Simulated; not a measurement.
## NbPO5 (P4/n): the host for defect calculations

Aim: the runs on the perfect crystal NbPO5 (P4/n) that a defect calculation needs first.

Method: plane-wave PAW DFT, PBEsol; single point of the host's primitive cell on a dense mesh, in the first sound run; inputs show where later runs differ.

## 1. The structure

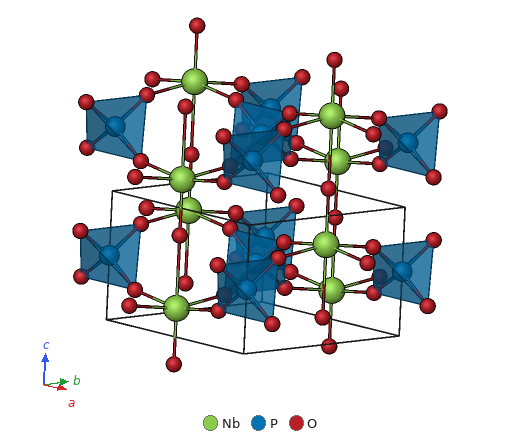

Start, viewed slightly off an axis; niobium green, phosphorus blue, oxygen red. 1×1×2 cells are drawn. Some periodic images of atoms are drawn too.

## 2. Primitive cell on a dense mesh

A dense mesh gives the host's converged energy, against which the supercell's sampling is tested.

File dense/input.yaml:

```yaml
crystal:
  lattice:
    - [6.4484897005, 0.0, 0.0]
    - [0.0, 6.4484897005, 0.0]
    - [0.0, 0.0, 4.0720902235]
  atoms:
    - { symbol: Nb, position: [0.5, 0.0, 0.221429405] }
    - { symbol: Nb, position: [0.0, 0.5, 0.778570595] }
    - { symbol: P, position: [0.5, 0.5, 0.5] }
    - { symbol: P, position: [0.0, 0.0, 0.5] }
    - { symbol: O, position: [0.5, 0.0, 0.7870080885] }
    - { symbol: O, position: [0.0, 0.5, 0.2129919115] }
    - { symbol: O, position: [0.0002760645, 0.8049154129, 0.716345768] }
    - { symbol: O, position: [0.9997239355, 0.1950845871, 0.716345768] }
    - { symbol: O, position: [0.6950845871, 0.5002760645, 0.716345768] }
    - { symbol: O, position: [0.3049154129, 0.4997239355, 0.716345768] }
    - { symbol: O, position: [0.4997239355, 0.6950845871, 0.283654232] }
    - { symbol: O, position: [0.5002760645, 0.3049154129, 0.283654232] }
    - { symbol: O, position: [0.8049154129, 0.9997239355, 0.283654232] }
    - { symbol: O, position: [0.1950845871, 0.0002760645, 0.283654232] }
basis:
  ecutwfc: 420
  xc_grid: 2
hamiltonian:
  xc: pbesol
kpoints:
  mp_grid: { grid: [5, 5, 7] }
scf:
  occupations: { method: fermi_dirac, width: 0.01 }
  max_iter: 80
```

The run is started by

```bash
dft run input.yaml --threads 4 --pin off --max-ram 7536MiB --backend cpu --events-out ev --progress --plain --runs-dir out
```

Numbers of over 12 decimals in the logs are rounded to 6 here.

Log:

```text
Engine: dft, x86_64-unknown-linux-gnu
Pseudopotentials: kind: paw
Pseudopotential: Nb, paw, valence charge 13, recommended cutoff 420 eV (normal), Nb.paw
Pseudopotential: P, paw, valence charge 5, recommended cutoff 420 eV (normal), P.paw
Pseudopotential: O, paw, valence charge 6, recommended cutoff 420 eV (normal), O.paw
Functional definition: PBEsol
  exchange = pbesol_x
  correlation = pbesol_c
Crystal: 14 atoms, lattice volume = 169.330 Å³
Basis set: ecut = 420 eV, 3345 PW (Γ), exchange–correlation on 90×90×60 points (8 copies of the dense FFT grid, shifted against one another)
Bands: 62, of which v1, the nominal top of the filled ones, is band 48 counted from 1 (47 counted from 0)
Symmetry: 8 space group operations
Space group: P4/n (ITA 85), of the structure as read, at distance tolerance 5.5e-5 Å
k-points: 28 of 175
Non-local potential: Nb, projectors of the file, l = 0: 3, l = 1: 2, l = 2: 2, l = 3: 1
Non-local potential: P, projectors of the file, l = 0: 2, l = 1: 2, l = 2: 2
Non-local potential: O, projectors of the file, l = 0: 2, l = 1: 2, l = 2: 1
PAW form: soft (Blöchl's): semilocal exchange-correlation on the pseudo side does not see the compensation charge
PAW frozen core: Nb, regenerated for the run's functional, and the local potential with it (the file was generated under x = pbe(κ = 0.804, μ = 0.219515), c = pbe(β = 0.066725))
PAW frozen core: P, regenerated for the run's functional, and the local potential with it (the file was generated under x = pbe(κ = 0.804, μ = 0.219515), c = pbe(β = 0.066725))
PAW frozen core: O, regenerated for the run's functional, and the local potential with it (the file was generated under x = pbe(κ = 0.804, μ = 0.219515), c = pbe(β = 0.066725))
PAW one-centre angular grid: Nb, 590 points (default); XC on 64 Gauss nodes
PAW one-centre angular grid: P, 110 points (default); XC on 64 Gauss nodes
PAW one-centre angular grid: O, 110 points (default); XC on 64 Gauss nodes
Initial density: superposition of atomic densities (neutral atoms: chi_scale 0, normalization atom), corrected by the library's trained network
Initial wavefunctions: pseudopotential atomic-orbital guess
Functional: x = pbesol(κ = 0.804, μ = 0.123457), c = pbesol(β = 0.046)
SCF iter   1: F=—  HF=-16089.424499 eV  |F-HF|=—  |Δ(HF+E_count)|=         —  Δρ=1.54e-2  dr2=3.32e-1  ethr=1.77e-3  ⟨swp⟩=7.2  Hψ=8286  notcnv=0  defer=55
preconditioner: auto → Resta (q_TF=auto, 2.482 Å⁻¹)  ε∞=4.6  [insulator: Δε(μ)=3.117 eV  Ē_g=13.486 eV  σ=0.010 eV  W_gap=1.00  n_scr=38 (ndim 8)  ℏωp=25.5 eV  f_vac=0.075  D(μ)=0.00/eV (n_scr^D=0)  ε∞_Penn≈4.6]
SCF iter   2: F=—  HF=-16089.356599 eV  |F-HF|=—  |Δ(HF+E_count)|=   6.79e-2  Δρ=5.04e-3  dr2=4.46e-2  ethr=3.46e-4  ⟨swp⟩=2.8  Hψ=3100  notcnv=0  defer=215
SCF iter   3: F=—  HF=-16089.349190 eV  |F-HF|=—  |Δ(HF+E_count)|=   7.41e-3  Δρ=1.59e-3  dr2=3.37e-3  ethr=4.64e-5  ⟨swp⟩=3.0  Hψ=2755  notcnv=0  defer=75
automatic band count: iteration 3 solves 57 bands in place of 62: the levels show a gap, and the empty bands left out lie too high to hold charge; the band table lists the bands solved (type scf.n_extra_bands for more)
SCF iter   4: F=—  HF=-16089.349095 eV  |F-HF|=—  |Δ(HF+E_count)|=   9.49e-5  Δρ=7.45e-4  dr2=7.85e-4  ethr=3.51e-6  ⟨swp⟩=2.5  Hψ=2734  notcnv=0  defer=75
SCF iter   5: F=—  HF=-16089.349148 eV  |F-HF|=—  |Δ(HF+E_count)|=   5.24e-5  Δρ=2.29e-4  dr2=7.79e-5  ethr=8.18e-7  ⟨swp⟩=2.6  Hψ=2737  notcnv=0  defer=75
SCF iter   6: F=—  HF=-16089.349142 eV  |F-HF|=—  |Δ(HF+E_count)|=   6.09e-6  Δρ=4.50e-5  dr2=4.25e-6  ethr=8.11e-8  ⟨swp⟩=2.0  Hψ=2356  notcnv=0  defer=75
SCF iter   7: F=—  HF=-16089.349146 eV  |F-HF|=—  |Δ(HF+E_count)|=   4.04e-6  Δρ=1.75e-5  dr2=5.13e-7  ethr=4.42e-9  ⟨swp⟩=2.1  Hψ=2547  notcnv=0  defer=75
SCF iter   8: F=-16089.349146 eV  HF=-16089.349146 eV  |F-HF|=2.31e-8  |Δ(HF+E_count)|=   2.10e-7  Δρ=2.92e-6  dr2=1.55e-8  ethr=1.76e-10  ⟨swp⟩=3.0  Hψ=3361  notcnv=0
SCF 1 converged in 8 iterations: F = -16089.349146 eV  dr2 = 1.55e-8
  greatest PAW one-centre occupation: 0.998 electrons in one spin orbital (limit 2), on the Nb atom at site 1 (counted from 0), in its partial waves of l = 0
SCF converged after 8 iterations
Free energy (F): -16089.349146 eV
Harris-Foulkes:  -16089.349146 eV  (|F-HF|=2.31e-8)
Internal energy: -16089.349146 eV  (E = F + TS)
E sigma→0 (E₀):  -16089.349146 eV
Fermi energy:    7.246675 eV
--- Per-component energies (eV) ---
  E_band       = -606.998921
  E_kinetic    = 2703.636269
  E_local      = -6444.210664  (includes V_loc(G=0)·N_el)
  E_nonlocal   = 777.705893
  E_hartree    = 2214.335952
  E_xc         = -1200.347787
  E_vxc        = -1481.919582  (∫ρ·V_xc dr)
  E_paw        = -8668.044318  (= ΣΔE_a)
  E_vpaw       = -590.910510  (= ΣTr[D̂ρ^β])
  E_aug_tail   = 0.024729  (compensation charges beyond the density's cutoff)
  E_ewald      = -5473.271708
  E_core_change = 0.822489  (= ΣΔE_core)
  E_smearing   = -0.000000  (= −TS)
  E_closure    = -0.000000  (closes the sum)
  Σ components = -16089.349146   (vs F -16089.349146, Δ=0.00e0)
```

The job ended after 3.2 s (4 threads of Intel Xeon Platinum 8488C (Sapphire Rapids), shared host; peak memory 0.71 GiB).

In the SCF lines HF is the Harris–Foulkes energy and dr2 the Hartree energy of the density residual, in eV; the loop may stop once dr2 is under the threshold and the program's other checks hold. Hψ counts applications of the Hamiltonian.

## 3. Self-consistent run

This step: plane-wave PAW DFT, PBEsol; single point of the defect-free supercell, a test of its k-points.

System of this step: NbPO5 (P4/n). Symmetry: P4/nmm, No. 129, tetragonal system. Conventional cell: a = 6.448 Å, b = 6.448 Å, c = 4.072 Å, α = 90.00°, β = 90.00°, γ = 90.00°. Nearest to Nb lie 5 O at 1.77 to 1.98 Å. Nearest to P lie 4 O at 1.54 Å. Nearest to O lie 1 Nb at 1.77 Å. Nearest to O lie 1 P at 1.54 Å and 1 Nb at 1.98 Å. Farther neighbours and most contacts between anions are not listed. That group holds within 0.01 Å; judged at 0.001 Å it is P4/n (No. 85).

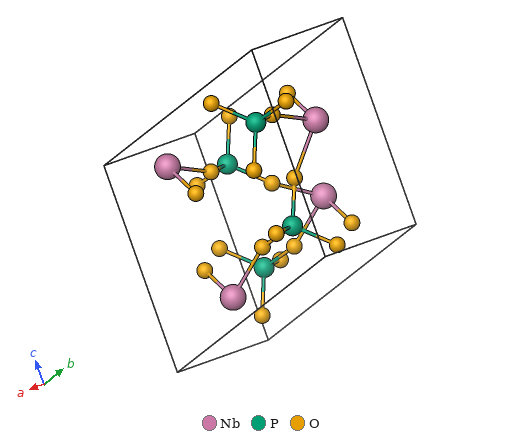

The cell of this step (niobium pink, phosphorus teal, oxygen orange).

File pristine.sampling/input.yaml:

```yaml
crystal:
  lattice:
    - [0.0, 6.4484897005, 4.0720902235]
    - [6.4484897005, 0.0, 4.0720902235]
    - [6.4484897005, 6.4484897005, 0.0]
  atoms:
    - { symbol: Nb, position: [0.3607147025, 0.8607147025, 0.6392852975] }
    - { symbol: Nb, position: [0.8607147025, 0.3607147025, 0.1392852975] }
    - { symbol: Nb, position: [0.1392852975, 0.6392852975, 0.3607147025] }
    - { symbol: Nb, position: [0.6392852975, 0.1392852975, 0.8607147025] }
    - { symbol: P, position: [0.25, 0.25, 0.25] }
    - { symbol: P, position: [0.75, 0.75, 0.75] }
    - { symbol: P, position: [0.25, 0.25, 0.75] }
    - { symbol: P, position: [0.75, 0.75, 0.25] }
    - { symbol: O, position: [0.1435040442, 0.6435040442, 0.8564959558] }
    - { symbol: O, position: [0.6435040442, 0.1435040442, 0.3564959558] }
    - { symbol: O, position: [0.3564959558, 0.8564959558, 0.1435040442] }
    - { symbol: O, position: [0.8564959558, 0.3564959558, 0.6435040442] }
    - { symbol: O, position: [0.2604925581, 0.4558532098, 0.5444228547] }
    - { symbol: O, position: [0.7604925581, 0.9558532098, 0.0444228547] }
    - { symbol: O, position: [0.4558532098, 0.2604925581, 0.7392313773] }
    - { symbol: O, position: [0.9558532098, 0.7604925581, 0.2392313773] }
    - { symbol: O, position: [0.2607686227, 0.4555771453, 0.2395074419] }
    - { symbol: O, position: [0.7607686227, 0.9555771453, 0.7395074419] }
    - { symbol: O, position: [0.4555771453, 0.2607686227, 0.0441467902] }
    - { symbol: O, position: [0.9555771453, 0.7607686227, 0.5441467902] }
    - { symbol: O, position: [0.2395074419, 0.0441467902, 0.4555771453] }
    - { symbol: O, position: [0.7395074419, 0.5441467902, 0.9555771453] }
    - { symbol: O, position: [0.0441467902, 0.2395074419, 0.2607686227] }
    - { symbol: O, position: [0.5441467902, 0.7395074419, 0.7607686227] }
    - { symbol: O, position: [0.2392313773, 0.0444228547, 0.7604925581] }
    - { symbol: O, position: [0.7392313773, 0.5444228547, 0.2604925581] }
    - { symbol: O, position: [0.0444228547, 0.2392313773, 0.9558532098] }
    - { symbol: O, position: [0.5444228547, 0.7392313773, 0.4558532098] }
basis:
  ecutwfc: 420
  xc_grid: 2
hamiltonian:
  xc: pbesol
kpoints:
  mp_grid: { grid: [1, 1, 1] }
scf:
  occupations: { method: fermi_dirac, width: 0.01 }
  max_iter: 80
```

Log:

```text
[...]
Crystal: 28 atoms, lattice volume = 338.660 Å³
Basis set: ecut = 420 eV, 6633 PW (Γ), exchange–correlation on 108×108×128 points (8 copies of the dense FFT grid, shifted against one another)
Bands: 124, of which v1, the nominal top of the filled ones, is band 96 counted from 1 (95 counted from 0)
Symmetry: 16 space group operations
[...]
k-points: 1
[...]
SCF iter   1: F=—  HF=-32178.534645 eV  |F-HF|=—  |Δ(HF+E_count)|=         —  Δρ=1.69e-2  dr2=7.95e-1  ethr=1.77e-3  ⟨swp⟩=6.0  Hψ=573  notcnv=0  defer=13
[...]
SCF iter   8: F=-32178.347379 eV  HF=-32178.347379 eV  |F-HF|=4.77e-8  |Δ(HF+E_count)|=   4.93e-7  Δρ=3.43e-6  dr2=4.72e-8  ethr=1.76e-10  ⟨swp⟩=3.0  Hψ=269  notcnv=0
SCF 1 converged in 8 iterations: F = -32178.347379 eV  dr2 = 4.72e-8
[...]
SCF converged after 8 iterations
Free energy (F): -32178.347379 eV
[...]
Internal energy: -32178.347379 eV  (E = F + TS)
E sigma→0 (E₀):  -32178.347379 eV
Fermi energy:    7.334540 eV
[...]
```

The job ended after 0.9 s (4 threads; peak memory 0.53 GiB; 2.7 s of CPU time).

Numbers from this step:

```
energy over dense mesh : 0.01253 eV/atom
```

(Part 1 of 3 ends here.)

[Logs are printed without paths, hosts, clocks, repeated set-up lines and the standing remarks that a program may print on its own settings, such as how far it seeks lower states.]

[Hosts, paths, dates, database ids (printed as entryN), source tags and the programs' standing remarks are cut or masked in the printed files.]

[Runs of the host that timed out are not shown.]

[For some hosts the program warned that the k-mesh of the response run may be too coarse for force constants and the static dielectric constant; such warnings are not always shown.]
